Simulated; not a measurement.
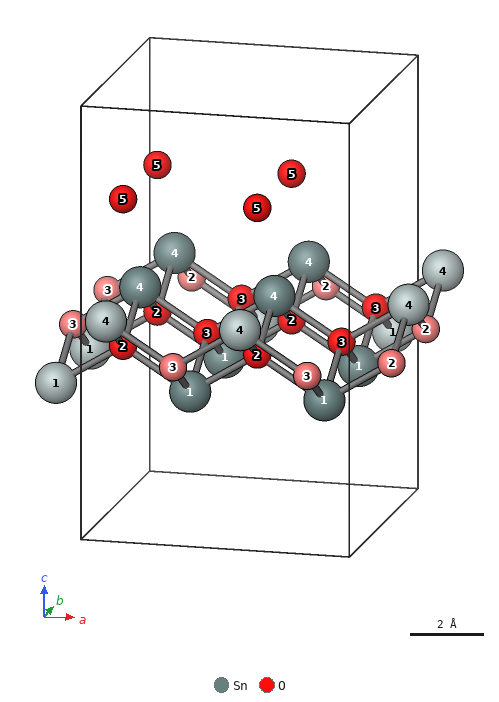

Figure 1. The input geometry (ball-and-stick view of the 2 × 2 repeat of the cell, with the vacuum cut short, seen slightly off an axis; neighbours outside the cell are drawn fainter; atoms are numbered from 1 in the order of the input).

**Sn$_{2}$O$_{3}$: single-point calculation (part 1 of 2)**

System: Sn$_{2}$O$_{3}$ (slab, 5 atoms in the cell).
Method: DFT PBE+D3(BJ), scalar-relativistic, plane waves, PAW, PAW set soft_1, spin-polarised.

The structure derives from a Materials Project entry. Figures and captions count atoms from 1; the log counts them from 0 in places.

**What the program printed**
```
Engine: dft, x86_64-unknown-linux-gnu
Pseudopotentials: kind: paw
Pseudopotential: Sn, paw, valence charge 14, recommended cutoff 420 eV (normal), [file]
Pseudopotential: O, paw, valence charge 6, recommended cutoff 420 eV (normal), [file]
Functional definition: PBE
  parameter kappa = 0.804
  parameter beta = 0.06672455060314922
  exchange = pbe_x(kappa = kappa, mu = beta*pi^2/3)
  correlation = pbe_c(beta = beta)
Crystal: 5 atoms, lattice volume = 282.577 Å³
Basis set: ecut = 420 eV, 5545 PW (Γ), exchange–correlation on 54×54×270 points (8 copies of the dense FFT grid, shifted against one another)
Bands: 29, of which v1, the nominal top of the filled ones, is band 23 counted from 1 (22 counted from 0)
Symmetry: 4 space group operations
k-points: 16 of 49
Non-local potential: Sn, projectors of the file, l = 0: 2, l = 1: 2, l = 2: 2, l = 3: 1
Non-local potential: O, projectors of the file, l = 0: 2, l = 1: 2, l = 2: 1
PAW form: soft (Blöchl's): semilocal exchange-correlation on the pseudo side does not see the compensation charge
PAW one-centre angular grid: Sn, 590 points (default); XC on 64 Gauss nodes
PAW one-centre angular grid: O, 110 points (default); XC on 64 Gauss nodes
Starting moments: Σ|m| = 2 μB on 1 of 5 sites
Initial wavefunctions: pseudopotential atomic-orbital guess
Functional: x = pbe(κ = 0.804, μ = 0.2195149727645171), c = pbe(β = 0.06672455060314922)
SCF iter   1: F=—  HF=-13750.025313 eV  |F-HF|=—  |Δ(HF+E_count)|=         —  Δρ=3.54e-2 (↑3.49e-2 ↓3.54e-2)  dr2=1.66e1  dr2_m=1.41e-1  M=1.856 μB ∫|m|=1.886 μB  β_m=0.30  ethr=3.10e-3  p=0.000 e·Å  D=4.70e-7 V/Å  ΔV_dip=-0.00 eV  dr2_dipole=9.07e-1  V_vac-E_F(+/−)=7.49/7.49 eV  ⟨swp⟩=7.0  Hψ=4242  notcnv=0
efield: sawtooth ramp at fractional position 0.8251 (placed from the atoms, in the widest stretch of the axis that holds none; the zero of the levels goes with the place), width 0.0400; the density the first Hamiltonian is built on has a dipole p = 0.000 e·Å; the dipole correction subtracts the counter field D = 4.70e-7 V/Å, which shifts the + side's vacuum level by -0.00 eV against the − side's; the planar-averaged density in the ramp window peaks in size at 2.0e-6 e/Å³
preconditioner: auto → LDOS  [metal: Δε(μ)=0.055 eV  Ē_g=16.933 eV  σ=0.050 eV  W_gap=0.47  n_scr=40 (ndim 8)  ℏωp=15.0 eV  f_vac=0.599  D(μ)=5.69/eV (n_scr^D=30)]
spin=Collinear: LDOS preconditioning applied to the charge; magnetization (m = ρ↑ − ρ↓) channel mixes plain (no charge-response kernel on spin).
SCF iter   2: F=—  HF=-13748.315358 eV  |F-HF|=—  |Δ(HF+E_count)|=    1.71e0  Δρ=2.60e-2 (↑2.37e-2 ↓2.60e-2)  dr2=1.06e1  dr2_m=1.03e-1  M=1.814 μB ∫|m|=1.848 μB  β_m=0.30  ethr=3.10e-3  p=-0.040 e·Å  D=-2.56e-2 V/Å  ΔV_dip=0.50 eV  dr2_dipole=1.15e0  V_vac-E_F(+/−)=7.61/7.12 eV  ⟨swp⟩=3.2  Hψ=1913  notcnv=0  defer=36  κ⁻¹=1.0e0(r=1)
SCF iter   3: F=—  HF=-13746.819244 eV  |F-HF|=—  |Δ(HF+E_count)|=    1.50e0  Δρ=1.38e-2 (↑1.21e-2 ↓1.38e-2)  dr2=4.19e0  dr2_m=3.96e-2  M=1.888 μB ∫|m|=1.919 μB  β_m=0.30  ethr=3.10e-3  p=-0.120 e·Å  D=-7.66e-2 V/Å  ΔV_dip=1.48 eV  dr2_dipole=7.59e-1  V_vac-E_F(+/−)=7.72/6.24 eV  ⟨swp⟩=3.0  Hψ=1558  notcnv=0  defer=36  κ⁻¹=6.3e-2(r=2)
SCF iter   4: F=—  HF=-13746.100903 eV  |F-HF|=—  |Δ(HF+E_count)|=   7.18e-1  Δρ=8.52e-3 (↑8.52e-3 ↓6.00e-3)  dr2=8.18e-1  dr2_m=2.50e-2  M=2.000 μB ∫|m|=2.027 μB  β_m=1.00  ethr=3.10e-3  p=-0.217 e·Å  D=-1.39e-1 V/Å  ΔV_dip=2.69 eV  dr2_dipole=1.85e-1  V_vac-E_F(+/−)=7.77/5.08 eV  ⟨swp⟩=4.0  Hψ=2160  notcnv=0  defer=44  κ⁻¹=5.6e-3(r=3)
SCF iter   5: F=—  HF=-13746.062208 eV  |F-HF|=—  |Δ(HF+E_count)|=   3.87e-2  Δρ=6.96e-3 (↑6.96e-3 ↓5.56e-3)  dr2=4.35e-1  dr2_m=2.47e-2  M=2.000 μB ∫|m|=2.038 μB  β_m=1.00  ethr=1.78e-3  p=-0.234 e·Å  D=-1.50e-1 V/Å  ΔV_dip=2.90 eV  dr2_dipole=9.11e-2  V_vac-E_F(+/−)=7.77/4.87 eV  ⟨swp⟩=2.1  Hψ=1101  notcnv=0  defer=44  κ⁻¹=4.2e-3(r=4)
SCF iter   6: F=—  HF=-13746.067737 eV  |F-HF|=—  |Δ(HF+E_count)|=   5.53e-3  Δρ=4.52e-3 (↑4.52e-3 ↓4.01e-3)  dr2=7.11e-2  dr2_m=2.21e-2  M=2.000 μB ∫|m|=2.042 μB  β_m=1.00  ethr=9.45e-4  p=-0.247 e·Å  D=-1.58e-1 V/Å  ΔV_dip=3.06 eV  dr2_dipole=7.08e-3  V_vac-E_F(+/−)=7.76/4.70 eV  ⟨swp⟩=2.0  Hψ=1045  notcnv=0  defer=45  κ⁻¹=9.3e-4(r=5)
SCF iter   7: F=—  HF=-13746.090472 eV  |F-HF|=—  |Δ(HF+E_count)|=   2.27e-2  Δρ=1.96e-3 (↑1.46e-3 ↓1.96e-3)  dr2=1.44e-2  dr2_m=6.48e-3  M=2.000 μB ∫|m|=2.042 μB  β_m=1.00  ethr=1.55e-4  p=-0.257 e·Å  D=-1.65e-1 V/Å  ΔV_dip=3.19 eV  dr2_dipole=4.17e-3  V_vac-E_F(+/−)=7.70/4.51 eV  ⟨swp⟩=2.2  Hψ=1654  notcnv=0  defer=45  κ⁻¹=1.3e-4(r=6)
SCF iter   8: F=—  HF=-13746.096918 eV  |F-HF|=—  |Δ(HF+E_count)|=   6.45e-3  Δρ=9.75e-4 (↑4.39e-4 ↓9.75e-4)  dr2=1.17e-2  dr2_m=2.90e-4  M=2.000 μB ∫|m|=2.039 μB  β_m=1.00  ethr=3.13e-5  p=-0.253 e·Å  D=-1.62e-1 V/Å  ΔV_dip=3.13 eV  dr2_dipole=3.43e-3  V_vac-E_F(+/−)=7.65/4.52 eV  ⟨swp⟩=1.8  Hψ=1164  notcnv=0  defer=45  κ⁻¹=2.8e-5(r=7)
SCF iter   9: F=—  HF=-13746.102497 eV  |F-HF|=—  |Δ(HF+E_count)|=   5.58e-3  Δρ=1.05e-3 (↑5.86e-4 ↓1.05e-3)  dr2=8.08e-3  dr2_m=2.93e-4  M=2.000 μB ∫|m|=2.038 μB  β_m=1.20  ethr=2.54e-5  p=-0.251 e·Å  D=-1.61e-1 V/Å  ΔV_dip=3.11 eV  dr2_dipole=2.35e-3  V_vac-E_F(+/−)=7.63/4.53 eV  ⟨swp⟩=1.5  Hψ=899  notcnv=0  defer=45
Mixer restart at iter 9: flushing history
spin-set hold released at iteration 9 (site moments contracting): the magnetisation degrees of freedom join the quasi-Newton model from the next iteration; the mixer history was flushed
SCF iter  10: F=—  HF=-13746.105962 eV  |F-HF|=—  |Δ(HF+E_count)|=   3.46e-3  Δρ=1.47e-3 (↑5.52e-4 ↓1.47e-3)  dr2=6.45e-3  dr2_m=6.99e-4  M=2.000 μB ∫|m|=2.037 μB  β_m=0.65  ethr=1.76e-5  p=-0.247 e·Å  D=-1.58e-1 V/Å  ΔV_dip=3.06 eV  dr2_dipole=9.34e-4  V_vac-E_F(+/−)=7.63/4.57 eV  ⟨swp⟩=1.6  Hψ=992  notcnv=0  defer=45
density mixer auto → msr1: a metal under ldos (density of states about μ 0.72 of a free-electron gas's, 40 screened modes)
SCF iter  11: F=—  HF=-13746.109145 eV  |F-HF|=—  |Δ(HF+E_count)|=   3.18e-3  Δρ=1.07e-3 (↑1.70e-4 ↓1.07e-3)  dr2=1.84e-3  dr2_m=6.96e-4  M=2.000 μB ∫|m|=2.037 μB  β_m=0.82  ethr=1.40e-5  p=-0.243 e·Å  D=-1.55e-1 V/Å  ΔV_dip=3.01 eV  dr2_dipole=1.36e-4  V_vac-E_F(+/−)=7.62/4.61 eV  ⟨swp⟩=2.0  Hψ=1136  notcnv=0  defer=45
SCF iter  12: F=—  HF=-13746.110363 eV  |F-HF|=—  |Δ(HF+E_count)|=   1.22e-3  Δρ=1.34e-3 (↑2.17e-4 ↓1.34e-3)  dr2=2.31e-3  dr2_m=1.06e-3  M=2.000 μB ∫|m|=2.036 μB  β_m=0.91  ethr=4.00e-6  p=-0.239 e·Å  D=-1.53e-1 V/Å  ΔV_dip=2.96 eV  dr2_dipole=1.82e-5  V_vac-E_F(+/−)=7.61/4.64 eV  ⟨swp⟩=2.1  Hψ=1332  notcnv=0  defer=45
SCF iter  13: F=—  HF=-13746.112487 eV  |F-HF|=—  |Δ(HF+E_count)|=   2.12e-3  Δρ=1.33e-3 (↑5.15e-4 ↓1.33e-3)  dr2=4.68e-3  dr2_m=1.02e-3  M=2.000 μB ∫|m|=2.036 μB  β_m=0.38  ethr=4.00e-6  p=-0.246 e·Å  D=-1.58e-1 V/Å  ΔV_dip=3.05 eV  dr2_dipole=5.14e-4  V_vac-E_F(+/−)=7.60/4.55 eV  ⟨swp⟩=2.6  Hψ=1808  notcnv=0  defer=45
SCF iter  14: F=-13746.109870 eV  HF=-13746.113434 eV  |F-HF|=3.56e-3  |Δ(HF+E_count)|=   9.47e-4  Δρ=1.23e-3 (↑2.15e-4 ↓1.23e-3)  dr2=4.25e-3  dr2_m=1.13e-3  M=2.000 μB ∫|m|=2.036 μB  β_m=0.76  ethr=4.00e-6  p=-0.243 e·Å  D=-1.56e-1 V/Å  ΔV_dip=3.02 eV  dr2_dipole=1.18e-3  V_vac-E_F(+/−)=7.58/4.56 eV  ⟨swp⟩=2.4  Hψ=1384  notcnv=0  defer=45
SCF iter  15: F=-13746.109909 eV  HF=-13746.114733 eV  |F-HF|=4.82e-3  |Δ(HF+E_count)|=   1.30e-3  Δρ=1.37e-3 (↑1.99e-4 ↓1.37e-3)  dr2=6.06e-3  dr2_m=1.35e-3  M=2.000 μB ∫|m|=2.034 μB  β_m=0.29  ethr=4.00e-6  p=-0.238 e·Å  D=-1.53e-1 V/Å  ΔV_dip=2.95 eV  dr2_dipole=1.20e-3  V_vac-E_F(+/−)=7.57/4.61 eV  ⟨swp⟩=2.0  Hψ=1353  notcnv=0  defer=45
SCF iter  16: F=-13746.103009 eV  HF=-13746.117439 eV  |F-HF|=1.44e-2  |Δ(HF+E_count)|=   2.71e-3  Δρ=1.93e-3 (↑2.38e-4 ↓1.93e-3)  dr2=1.56e-2  dr2_m=2.62e-3  M=2.000 μB ∫|m|=2.034 μB  β_m=0.63  ethr=4.00e-6  p=-0.236 e·Å  D=-1.51e-1 V/Å  ΔV_dip=2.93 eV  dr2_dipole=3.50e-3  V_vac-E_F(+/−)=7.55/4.63 eV  ⟨swp⟩=2.5  Hψ=1335  notcnv=0  defer=45  recentre
SCF iter  17: F=-13746.116756 eV  HF=-13746.116781 eV  |F-HF|=2.50e-5  |Δ(HF+E_count)|=   6.58e-4  Δρ=8.68e-4 (↑4.67e-4 ↓8.68e-4)  dr2=1.30e-3  dr2_m=7.80e-4  M=2.000 μB ∫|m|=2.031 μB  β_m=0.69  ethr=4.00e-6  p=-0.230 e·Å  D=-1.47e-1 V/Å  ΔV_dip=2.85 eV  dr2_dipole=2.06e-5  V_vac-E_F(+/−)=7.55/4.69 eV  ⟨swp⟩=2.3  Hψ=1435  notcnv=0  defer=44
SCF iter  18: F=-13746.121197 eV  HF=-13746.120485 eV  |F-HF|=7.12e-4  |Δ(HF+E_count)|=   3.70e-3  Δρ=1.14e-3 (↑2.67e-4 ↓1.14e-3)  dr2=1.24e-3  dr2_m=1.14e-3  M=2.000 μB ∫|m|=2.030 μB  β_m=0.85  ethr=2.82e-6  p=-0.223 e·Å  D=-1.43e-1 V/Å  ΔV_dip=2.76 eV  dr2_dipole=6.58e-5  V_vac-E_F(+/−)=7.52/4.76 eV  ⟨swp⟩=2.6  Hψ=1817  notcnv=0  defer=45
SCF iter  19: F=-13746.116551 eV  HF=-13746.118891 eV  |F-HF|=2.34e-3  |Δ(HF+E_count)|=   1.59e-3  Δρ=1.79e-3 (↑9.08e-5 ↓1.79e-3)  dr2=5.51e-3  dr2_m=2.25e-3  M=2.000 μB ∫|m|=2.032 μB  β_m=0.85  ethr=2.69e-6  p=-0.231 e·Å  D=-1.48e-1 V/Å  ΔV_dip=2.87 eV  dr2_dipole=8.48e-4  V_vac-E_F(+/−)=7.56/4.69 eV  ⟨swp⟩=2.5  Hψ=1505  notcnv=0  defer=45  recentre
SCF iter  20: F=-13746.124404 eV  HF=-13746.124069 eV  |F-HF|=3.35e-4  |Δ(HF+E_count)|=   5.18e-3  Δρ=1.33e-3 (↑1.99e-4 ↓1.33e-3)  dr2=2.07e-3  dr2_m=1.48e-3  M=2.000 μB ∫|m|=2.032 μB  β_m=0.44  ethr=2.69e-6  p=-0.221 e·Å  D=-1.41e-1 V/Å  ΔV_dip=2.74 eV  dr2_dipole=2.05e-4  V_vac-E_F(+/−)=7.52/4.78 eV  ⟨swp⟩=2.6  Hψ=1515  notcnv=0  defer=45
SCF iter  21: F=-13746.125231 eV  HF=-13746.130192 eV  |F-HF|=4.96e-3  |Δ(HF+E_count)|=   6.12e-3  Δρ=1.15e-3 (↑2.01e-4 ↓1.15e-3)  dr2=5.38e-3  dr2_m=1.01e-3  M=2.000 μB ∫|m|=2.034 μB  β_m=0.31  ethr=2.69e-6  p=-0.211 e·Å  D=-1.35e-1 V/Å  ΔV_dip=2.61 eV  dr2_dipole=1.54e-3  V_vac-E_F(+/−)=7.44/4.83 eV  ⟨swp⟩=2.9  Hψ=1779  notcnv=0  defer=45
SCF iter  22: F=-13746.129202 eV  HF=-13746.126787 eV  |F-HF|=2.41e-3  |Δ(HF+E_count)|=   3.40e-3  Δρ=3.34e-3 (↑1.73e-4 ↓3.34e-3)  dr2=1.09e-2  dr2_m=7.51e-3  M=2.000 μB ∫|m|=2.033 μB  β_m=0.83  ethr=2.69e-6  p=-0.197 e·Å  D=-1.26e-1 V/Å  ΔV_dip=2.44 eV  dr2_dipole=3.92e-4  V_vac-E_F(+/−)=7.29/4.85 eV  ⟨swp⟩=3.0  Hψ=1749  notcnv=0  defer=48  recentre
SCF iter  23: F=-13746.127939 eV  HF=-13746.130379 eV  |F-HF|=2.44e-3  |Δ(HF+E_count)|=   3.59e-3  Δρ=1.19e-3 (↑2.02e-4 ↓1.19e-3)  dr2=3.52e-3  dr2_m=9.56e-4  M=2.000 μB ∫|m|=2.034 μB  β_m=0.92  ethr=2.69e-6  p=-0.208 e·Å  D=-1.33e-1 V/Å  ΔV_dip=2.58 eV  dr2_dipole=8.60e-4  V_vac-E_F(+/−)=7.42/4.83 eV  ⟨swp⟩=3.0  Hψ=1783  notcnv=0  defer=46
SCF iter  24: F=-13746.130319 eV  HF=-13746.129521 eV  |F-HF|=7.97e-4  |Δ(HF+E_count)|=   8.58e-4  Δρ=1.53e-3 (↑2.95e-4 ↓1.53e-3)  dr2=2.43e-3  dr2_m=1.41e-3  M=2.000 μB ∫|m|=2.033 μB  β_m=0.56  ethr=2.69e-6  p=-0.206 e·Å  D=-1.32e-1 V/Å  ΔV_dip=2.55 eV  dr2_dipole=4.13e-7  V_vac-E_F(+/−)=7.41/4.86 eV  ⟨swp⟩=2.0  Hψ=1139  notcnv=0  defer=46
SCF iter  25: F=-13746.118688 eV  HF=-13746.130824 eV  |F-HF|=1.21e-2  |Δ(HF+E_count)|=   1.30e-3  Δρ=1.50e-3 (↑5.75e-5 ↓1.50e-3)  dr2=1.22e-2  dr2_m=1.55e-3  M=2.000 μB ∫|m|=2.034 μB  β_m=0.60  ethr=2.69e-6  p=-0.213 e·Å  D=-1.36e-1 V/Å  ΔV_dip=2.64 eV  dr2_dipole=3.27e-3  V_vac-E_F(+/−)=7.45/4.81 eV  ⟨swp⟩=2.2  Hψ=1304  notcnv=0  defer=46  recentre
SCF iter  26: F=-13746.131207 eV  HF=-13746.131693 eV  |F-HF|=4.86e-4  |Δ(HF+E_count)|=   8.69e-4  Δρ=6.26e-4 (↑2.13e-4 ↓6.26e-4)  dr2=9.71e-4  dr2_m=2.85e-4  M=2.000 μB ∫|m|=2.034 μB  β_m=0.74  ethr=2.69e-6  p=-0.204 e·Å  D=-1.31e-1 V/Å  ΔV_dip=2.53 eV  dr2_dipole=9.86e-5  V_vac-E_F(+/−)=7.37/4.84 eV  ⟨swp⟩=2.3  Hψ=1667  notcnv=0  defer=46
SCF iter  27: F=-13746.131548 eV  HF=-13746.132335 eV  |F-HF|=7.87e-4  |Δ(HF+E_count)|=   6.42e-4  Δρ=3.94e-4 (↑7.11e-5 ↓3.94e-4)  dr2=8.03e-4  dr2_m=1.00e-4  M=2.000 μB ∫|m|=2.033 μB  β_m=0.75  ethr=2.11e-6  p=-0.200 e·Å  D=-1.28e-1 V/Å  ΔV_dip=2.48 eV  dr2_dipole=2.35e-4  V_vac-E_F(+/−)=7.32/4.84 eV  ⟨swp⟩=2.5  Hψ=1746  notcnv=0  defer=46
SCF iter  28: F=-13746.132121 eV  HF=-13746.132309 eV  |F-HF|=1.88e-4  |Δ(HF+E_count)|=   2.57e-5  Δρ=1.86e-4 (↑2.47e-5 ↓1.86e-4)  dr2=1.89e-4  dr2_m=2.39e-5  M=2.000 μB ∫|m|=2.034 μB  β_m=0.88  ethr=1.75e-6  p=-0.202 e·Å  D=-1.29e-1 V/Å  ΔV_dip=2.50 eV  dr2_dipole=5.97e-5  V_vac-E_F(+/−)=7.33/4.83 eV  ⟨swp⟩=1.0  Hψ=883  notcnv=0  defer=46
SCF iter  29: F=-13746.132298 eV  HF=-13746.132313 eV  |F-HF|=1.56e-5  |Δ(HF+E_count)|=   4.10e-6  Δρ=4.64e-5 (↑1.59e-5 ↓4.64e-5)  dr2=1.62e-5  dr2_m=1.22e-6  M=2.000 μB ∫|m|=2.034 μB  β_m=0.77  ethr=4.10e-7  p=-0.203 e·Å  D=-1.30e-1 V/Å  ΔV_dip=2.52 eV  dr2_dipole=3.09e-6  V_vac-E_F(+/−)=7.35/4.83 eV  ⟨swp⟩=2.0  Hψ=1195  notcnv=0  defer=46
SCF iter  30: F=-13746.132289 eV  HF=-13746.132312 eV  |F-HF|=2.23e-5  |Δ(HF+E_count)|=   1.28e-6  Δρ=6.20e-5 (↑4.42e-6 ↓6.20e-5)  dr2=2.23e-5  dr2_m=2.33e-6  M=2.000 μB ∫|m|=2.034 μB  β_m=0.77  ethr=3.51e-8  p=-0.203 e·Å  D=-1.30e-1 V/Å  ΔV_dip=2.52 eV  dr2_dipole=5.46e-6  V_vac-E_F(+/−)=7.35/4.83 eV  ⟨swp⟩=2.0  Hψ=1104  notcnv=0  defer=46
SCF iter  31: F=-13746.132309 eV  HF=-13746.132312 eV  |F-HF|=3.04e-6  |Δ(HF+E_count)|=   4.95e-7  Δρ=2.70e-5 (↑1.62e-6 ↓2.70e-5)  dr2=3.37e-6  dr2_m=4.48e-7  M=2.000 μB ∫|m|=2.034 μB  β_m=0.83  ethr=3.51e-8  p=-0.203 e·Å  D=-1.30e-1 V/Å  ΔV_dip=2.52 eV  dr2_dipole=8.05e-7  V_vac-E_F(+/−)=7.35/4.83 eV  ⟨swp⟩=1.6  Hψ=1001  notcnv=0  defer=46
SCF iter  32: F=-13746.132313 eV  HF=-13746.132313 eV  |F-HF|=5.97e-9  |Δ(HF+E_count)|=   5.61e-7  Δρ=3.62e-6 (↑5.36e-7 ↓3.62e-6)  dr2=2.90e-8  dr2_m=8.28e-9  M=2.000 μB ∫|m|=2.034 μB  ethr=2.17e-10  p=-0.203 e·Å  D=-1.30e-1 V/Å  ΔV_dip=2.52 eV  dr2_dipole=5.77e-9  V_vac-E_F(+/−)=7.35/4.83 eV  ⟨swp⟩=18.3  Hψ=8049  notcnv=0
SCF 1 converged in 32 iterations: F = -13746.132313 eV  dr2 = 2.90e-8
  greatest PAW one-centre occupation: 0.994 electrons in one spin orbital (limit 2), on the Sn atom at site 3 (counted from 0), in its partial waves of l = 2
```

Run time: the PBE+D3(BJ) single point behind this (5 atoms in its input) took 46 s of wall time on one thread of Intel Xeon Platinum 8488C (Sapphire Rapids), with a peak memory of 0.58 GiB. Command: `dft run input.yaml --threads 1 --pin off --max-ram 3072MiB --backend cpu --events-out ev --progress --plain --runs-dir out`. The host was shared, so the time is rough. The program was a development build.
